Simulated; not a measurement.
# What BaCeO3 (Pm-3m) distorts into, part 3 of 3

Which phase does BaCeO3 (Pm-3m) fall into along its unstable mode, and how much energy does it gain?

DFT PBEsol+U, scalar-relativistic, plane waves, PAW.

So far. Step 5 (Energy along the mode, all amplitudes (two of the runs …): The lowest of the steps tried is at 0.45 Å, 54.5 meV/atom below the parent; the bottom of the well need not coincide with a step. Step 7 (The new phase in its own primitive cell): The largest force component left is 0.047 meV/Å and the pressure is -0.005 GPa, within the tolerances set. The cell now holds 16.88 Å³/atom. The relaxed cell has a = 6.237, c = 15.029 Å (conventional setting).

The database entry behind the starting cell is an old determination (1934), so it need not match the best structure at ambient conditions.

**8. Modes of the new phase, k-mesh 6×6×6**

A relaxed structure may still be a saddle point, so its zone-centre modes are computed. The response to a homogeneous field gives the Born charges and the dielectric tensor.

input.yaml

```yaml
crystal:
  lattice:
    - [3.1184923777, 1.8004624137, 5.0097622593]
    - [-3.1184923777, 1.8004624137, 5.0097622593]
    - [0.0, -3.6009248274, 5.0097622593]
  atoms:
    - { symbol: Ba, position: [0.75, 0.75, 0.75] }
    - { symbol: Ba, position: [0.25, 0.25, 0.25] }
    - { symbol: Ce, position: [0.5, 0.5, 0.5] }
    - { symbol: Ce, position: [0.0, 0.0, 0.0] }
    - { symbol: O, position: [0.3261630581, 0.75, 0.1738369419] }
    - { symbol: O, position: [0.6738369419, 0.25, 0.8261630581] }
    - { symbol: O, position: [0.25, 0.8261630581, 0.6738369419] }
    - { symbol: O, position: [0.75, 0.1738369419, 0.3261630581] }
    - { symbol: O, position: [0.1738369419, 0.3261630581, 0.75] }
    - { symbol: O, position: [0.8261630581, 0.6738369419, 0.25] }
kpoints:
  mp_grid: { grid: [6, 6, 6] }
hamiltonian:
  xc: pbesol
  hubbard: { sites: [{ species: Ce, l: f, u_eff: 5.0 }] }
scf:
  occupations: { method: fixed }
  convergence: { dr2_threshold: 1.0e-10 }
output:
  eigenvalues: true
phonons:
  method: dfpt
  dielectric: true
  rigid_motions: translations
```

On the command line:

```console
$ dft run input.yaml --threads 8 --pin off --max-ram 14336MiB --backend cpu --events-out ev --progress --plain --runs-dir out
```

Numbers of over 12 decimals in the logs are rounded to 6 here.

The log of the run:

```text
[...]
Crystal: 10 atoms, lattice volume = 168.771 Å³
Basis set: ecut = 420 eV, 3299 PW (Γ), exchange–correlation on 96×96×96 points (8 copies of the dense FFT grid, shifted against one another)
Bands: 50, of which v1, the nominal top of the filled ones, is band 40 counted from 1 (39 counted from 0)
Symmetry: 12 space group operations
k-points: 112 of 216 (irreducible under 1 space group operation, time reversal used)
[...]
SCF iter   1: F=—  HF=-28081.081675 eV  |F-HF|=—  |Δ(HF+E_count)|=         —  Δρ=1.47e-1  dr2=1.99e1  ethr=3.10e-3  ⟨swp⟩=8.8  Hψ=30308  notcnv=0  defer=787
[...]
SCF iter  14: F=-28072.683723 eV  HF=-28072.683723 eV  |F-HF|=1.09e-11  |Δ(HF+E_count)|=  2.18e-11  Δρ=6.47e-8  dr2=7.43e-12  ethr=1.00e-12  ⟨swp⟩=20.8  Hψ=51526  notcnv=0
SCF 1 converged in 14 iterations: F = -28072.683723 eV  dr2 = 7.43e-12
[...]
NSCF: frozen V_eff on 6 k-points
[...]
DFPT response loops at Γ: preconditioner auto → Resta (q_TF=auto, 2.409 Å⁻¹)  ε∞=4.7 (no band partly filled); β = 1.00, the filter's whole step (`scf.mixing.beta` (0.50) is not read by the response loops at its default; to damp them type it under 1.00, their step now; it binds the ground state too); Broyden in place of MSR1
── the response to a field inside a basis, on 6×6×6 k-points: an SCF that follows is theirs, and a resumed run solves both again ──
Bands: 41, of which v1, the nominal top of the filled ones, is band 40 counted from 1 (39 counted from 0)
k-points: 28 of 216
[...]
Eigensolver: Dense (28 Hₖ)
SCF iter   1: F=—  HF=-28072.236067 eV  |F-HF|=—  |Δ(HF+E_count)|=         —  Δρ=6.36e-4  dr2=2.70e-4  ethr=1.00e-1
[...]
SCF iter   8: F=-28072.236092 eV  HF=-28072.236092 eV  |F-HF|=2.55e-11  |Δ(HF+E_count)|=   2.61e-9  Δρ=2.24e-7  dr2=9.03e-11  ethr=9.42e-12
SCF 1 converged in 8 iterations: F = -28072.236092 eV  dr2 = 9.03e-11
[...]
SCF converged after 14 iterations
Free energy (F): -28072.683723 eV
[...]
Internal energy: -28072.683723 eV  (E = F + TS)
E sigma→0 (E₀):  -28072.683723 eV
Fermi energy:    9.108513 eV
[...]
--- Band table (eV; the first three rows and the last of 112) ---
  k-point 0: bands = [... 36 lower, 8.5378, 8.9711, 9.1085, 9.1085, 11.8774, 11.9185, 11.9185, 12.2034, ... 6 higher]
  k-point 1: bands = [... 36 lower, 8.5647, 8.8407, 8.9353, 9.0476, 11.9228, 11.9591, 11.9713, 12.2112, ... 6 higher]
  k-point 2: bands = [... 36 lower, 8.5611, 8.6240, 8.6266, 8.8937, 12.0358, 12.0627, 12.1014, 12.2334, ... 6 higher]
  k-point 111: bands = [... 36 lower, 8.4278, 8.4278, 8.5040, 8.5040, 12.1777, 12.1777, 12.1777, 12.1777, ... 6 higher]
Occupation matrices written to <dir>
[...]
k mesh reduced under 1 symmetry operation, with k and −k counted as one. Each operation leaves every solved perturbation unchanged. A smaller set is not considered because the run has a Hubbard term
  ASR residual: 5.040e-5 → 0.000e0 eV/Å²; symmetrization residual: 1.380e-7 eV/Å²
  ASR residual per site (eV/Å²): 2.81e-6 2.81e-6 5.04e-5 5.04e-5 3.03e-5 3.03e-5 3.03e-5 3.03e-5 3.07e-5 3.07e-5
  Γ frequencies (cm⁻¹): -40.62 -40.62 0.00 0.00 0.00 22.29 53.94 91.07 91.07 129.77 129.77 156.93 156.93 171.37 196.55 196.55 205.19 251.27 251.27 252.38 267.67 284.96 312.74 312.74 358.39 358.39 374.08 395.50 395.50 684.52
  ε∞ (high-frequency dielectric tensor):
        5.143766    -0.000000     0.000000
       -0.000000     5.143766     0.000000
       -0.000000     0.000000     4.913221
  softest optical mode at Γ: -40.62 cm⁻¹; the repairs (sum rule, projections) moved no ω² at Γ by more than (0.78 cm⁻¹)²
  Born effective charges Z* (e; rows j = field, columns β = displacement):
    site 0:
         2.81487   -0.00000    0.00000
        -0.00000    2.81487    0.00000
        -0.00000    0.00000    2.40153
    site 1:
         2.81487   -0.00000    0.00000
        -0.00000    2.81487    0.00000
         0.00000    0.00000    2.40153
    site 2:
         5.74151   -0.37691    0.00000
         0.37691    5.74151    0.00000
         0.00000    0.00000    5.42872
    site 3:
         5.74151    0.37691    0.00000
        -0.37691    5.74151    0.00000
        -0.00000    0.00000    5.42872
    site 4:
        -3.27366    0.73011   -1.22185
         0.73011   -2.43060    0.70544
        -1.26265    0.72899   -2.61008
    site 5:
        -3.27366    0.73011   -1.22185
         0.73011   -2.43060    0.70544
        -1.26265    0.72899   -2.61008
    site 6:
        -3.27366   -0.73011    1.22185
        -0.73011   -2.43060    0.70544
         1.26265    0.72899   -2.61008
    site 7:
        -3.27366   -0.73011    1.22185
        -0.73011   -2.43060    0.70544
         1.26265    0.72899   -2.61008
    site 8:
        -2.00907   -0.00000    0.00000
        -0.00000   -3.69519   -1.41087
        -0.00000   -1.45798   -2.61008
    site 9:
        -2.00907   -0.00000    0.00000
        -0.00000   -3.69519   -1.41087
         0.00000   -1.45798   -2.61008
  Z* charge neutrality: 1.402e-2 e pre-enforcement
  solved inside a basis spanned on kpoints, on 6×6×6 k-points, its susceptibility summed on 10×10×10: ε∞ is read to err by 3.7e-2, Z* by 2.7e-2 e (field_mesh: kpoints solves on kpoints); Z* is corrected for what the basis lacks
  optical modes at Γ without the LO–TO term, one row a degenerate level:
      ω (cm⁻¹)  modes    IR ((D/Å)²/amu)
        -40.62      2             0.0000
         22.29      1            14.3924
         53.94      1             0.0000
         91.07      2            12.9159
        129.77      2             0.0000
        156.93      2             4.6778
        171.37      1            17.0716
[...]
optical modes at Γ + LO–TO along q̂ = [1.0000, 0.0000, 0.0000]:
      ω (cm⁻¹)  modes    IR ((D/Å)²/amu)
[...]
optical modes at Γ + LO–TO along q̂ = [0.0000, 1.0000, 0.0000]:
      ω (cm⁻¹)  modes    IR ((D/Å)²/amu)
[...]
optical modes at Γ + LO–TO along q̂ = [0.0000, 0.0000, 1.0000]:
      ω (cm⁻¹)  modes    IR ((D/Å)²/amu)
[...]
196.55      2            29.6476
        205.19      1             0.0000
        227.61      1             3.2309
        251.27      2            58.2527
        252.38      1             0.0000
        267.67      1             0.0000
        284.96      1             0.0000
        312.74      2             0.0000
        358.39      2             0.0000
        395.50      2            91.9197
        581.16      1            85.1141
        684.52      1             0.0000
```

It took 4.3 min on 8 threads of AMD EPYC 7R43, shared host; peak memory 6.9 GiB.

Numbers from this step:

```yaml
sum_rule_residual_before_enforcement: 5.04e-5 eV/Å²
miss_of_the_charge_sum_rule: 0.01402 e
estimated_error_of_the_dielectric_tensor: 0.03733
estimated_error_of_the_born_charges: 0.02696 e
point_group: -3m
highest_optical_mode_at_the_zone_centre_no_lo_to_term: 684.5 cm⁻¹
lowest_optical_zone_centre_mode: -40.62 cm⁻¹
mean_high_frequency_dielectric_constant: 5.067
largest_born_charge_third_of_the_trace: 5.637 e
top_of_the_zone_centre_spectrum_with_the_field: 684.5 cm⁻¹
```

Without the LO-TO term. Patterns of degenerate modes are one choice out of their space. Modes at Γ, with each element's share of the kinetic energy (negative means imaginary):

```csv
mode,frequency (cm⁻¹),symmetry,Ba %,Ce %,O %
1,-40.6,Eg,24,0,76
2,-40.6,Eg,24,0,76
3,0.0,acoustic,42,43,15
4,0.0,acoustic,42,43,15
5,0.0,acoustic,42,43,15
6,22.3,A2u,45,9,46
7,53.9,A2g,95,0,5
8,91.1,Eu,31,11,58
9,91.1,Eu,31,11,58
10,129.8,Eg,75,0,25
11,129.8,Eg,75,0,25
12,156.9,Eu,24,35,42
13,156.9,Eu,24,35,42
14,171.4,A2u,12,44,43
15,196.6,Eu,3,63,35
16,196.6,Eu,3,63,35
17,205.2,A1u,0,93,7
18,251.3,Eu,0,46,54
19,251.3,Eu,0,46,54
20,252.4,A1g,0,0,100
21,267.7,A2g,5,0,95
22,285.0,A1u,0,7,93
23,312.7,Eg,0,0,100
24,312.7,Eg,0,0,100
25,358.4,Eg,0,0,100
26,358.4,Eg,0,0,100
27,374.1,A2u,0,4,96
28,395.5,Eu,0,3,97
29,395.5,Eu,0,3,97
30,684.5,A2g,0,0,100
```

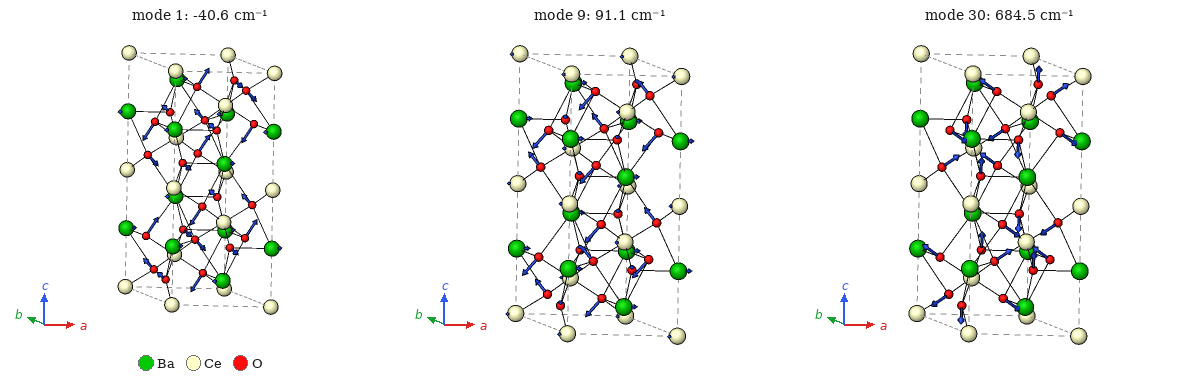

Displacement patterns of modes 1, 9 and 30 at Γ; arrows are exaggerated. Bonds to atoms that aren't drawn are left out. Some periodic images of atoms are drawn too.

Optical modes at the zone centre, without and with the macroscopic field of the longitudinal modes; each column is sorted by frequency, so a row need not hold one and the same mode. Modes with and without the field, by row:

```csv
rank among optical modes,no field (cm⁻¹),"q along (1, 0, 0) (cm⁻¹)","q along (0, 0, 1) (cm⁻¹)"
1,-40.6,-40.6,-40.6
2,-40.6,-40.6,-40.6
3,22.3,22.3,53.9
4,53.9,53.9,91.1
5,91.1,91.1,91.1
6,91.1,107.2,95.4
7,129.8,129.8,129.8
8,129.8,129.8,129.8
9,156.9,156.9,156.9
10,156.9,160.1,156.9
11,171.4,171.4,196.6
12,196.6,196.6,196.6
13,196.6,205.2,205.2
14,205.2,213.2,227.6
15,251.3,251.3,251.3
16,251.3,252.4,251.3
17,252.4,267.7,252.4
18,267.7,285,267.7
19,285,312.7,285
20,312.7,312.7,312.7
21,312.7,312.9,312.7
22,358.4,358.4,358.4
23,358.4,358.4,358.4
24,374.1,374.1,395.5
25,395.5,395.5,395.5
26,395.5,594.3,581.2
27,684.5,684.5,684.5
```

Born charge (rows field, columns displacement) (e), principal values of the symmetric part by kind of site:

```csv
atom,atoms with these values,low,middle,high,mean
Ba1,2,2.40,2.81,2.81,2.68
Ce3,2,5.43,5.74,5.74,5.64
O5,6,-4.69,-2.01,-1.62,-2.77
```

In full for Ba1:

```
2.81 0.00 0.00
0.00 2.81 0.00
0.00 0.00 2.40
```

High-frequency dielectric tensor:

```
5.14 0.00 0.00
0.00 5.14 0.00
0.00 0.00 4.91
```

Transverse modes; imaginary modes are left out. Lines of the infrared spectrum (strongest = 100):

```csv
position (cm⁻¹),relative intensity
22,16
54,0.0
91,14
130,0.0
157,5.1
171,19
196,32
205,0.0
251,63
252,0.0
268,0.0
285,0.0
313,0.0
358,0.0
374,63
396,100
684,0.0
```

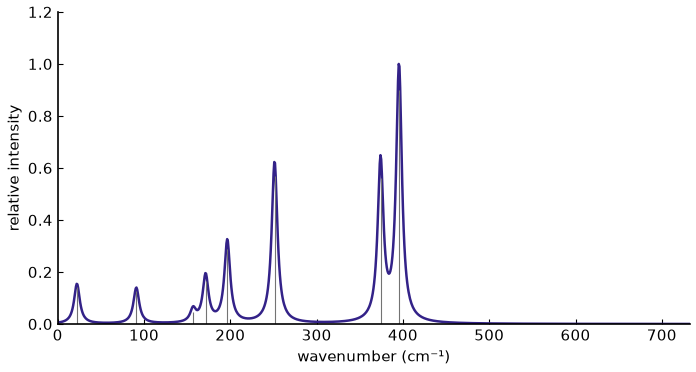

The infrared spectrum, broadened with Lorentzians of width 8 cm⁻¹; bars mark the lines.

Before it was imposed, the acoustic sum rule was missed by 5.0e-5 eV/Å² and the charge sum rule by 0.014 e. Small misses are needed for a sound result but don't prove that mesh and cutoff are converged. The lowest optical mode is imaginary, 40.6i cm⁻¹, so the energy falls along it.

**9. What came out**

| Item | Value |
| --- | --- |
| unstable mode of the parent | q = (-0.5, -0.5, -0.5), 173i cm⁻¹ |
| depth at the lowest point sampled | 54.5 meV/atom |
| largest atomic shift at that point | 0.45 Å |
| space group reached (within 0.01 Å) | R-3c |
| energy gained over the parent (first relaxation, on the mesh of the frozen mode) | 60.0 meV/atom |
| volume per atom, phase reached | 16.9 Å³ |
| gap on the k-mesh, phase reached | 2.77 eV |
| lowest optical zone-centre mode, phase reached | -40.6 cm⁻¹ |
| highest optical mode at the zone centre (no LO-TO term), phase reached | 685 cm⁻¹ |

**Reading.** Along this mode the structure falls into R-3c, 60.0 meV/atom below the parent. At the parent's cell the well is 54.55 meV/atom deep on the steps tried, with its lowest point at a shift of 0.45 Å. Relaxing atoms and cell changes the gain by +5.41 meV/atom against the lowest step (energies at zero smearing). The new phase still has an imaginary mode at the zone centre of its cell, so it is a saddle point on the way to a lower structure. Of the 3 patterns followed to their end from this parent, this one ends 2.93 meV/atom above the lowest, Imma. Each path keeps the symmetry of its pattern, so a lower phase may lie along a pattern not tried. Spin-orbit coupling is left out, which can matter for the heavy elements here.

[Logs are printed without paths, hosts, clocks, repeated set-up lines and the standing remarks that a program may print on its own settings, such as how far it seeks lower states.]

[Hosts, paths, dates, database ids (printed as entryN), source tags and the programs' standing remarks are cut or masked in the printed files.]
